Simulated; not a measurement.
# Infrared spectrum of SrO from first principles

SrO (space group Fm3̄m, No. 225), a = 5.065 Å. The modes were computed with LDA from the forces in 4 × 4 × 4 supercells with displaced atoms (a plane-wave cutoff of 420 eV and 8 × 8 × 8 k-points for the unit cell), at the computed lattice constants. Each line is drawn with a width of 8 cm⁻¹, chosen for the plot; the lines are those of transverse modes, and the longitudinal ones of polar modes lie higher.

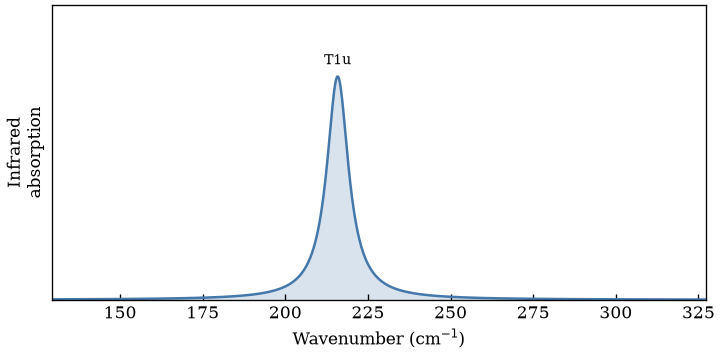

With two atoms in the primitive cell there are 3 optical modes. The two transverse ones lie at 215.8 cm⁻¹; the longitudinal one is lifted by its electric field.

Cost of the run (finite-displacement phonons and thermal conductivity, LDA, SrO, 2 atoms in the unit cell, k-mesh 8×8×8, cutoff 420 eV, supercell 4×4×4, third-order supercell 4×4×4, dense mesh 21×21×21): 2.9 min of wall time on 1 × NVIDIA GB200 (shared by up to 2 runs) with 18 threads of Arm Neoverse V2, shared host.
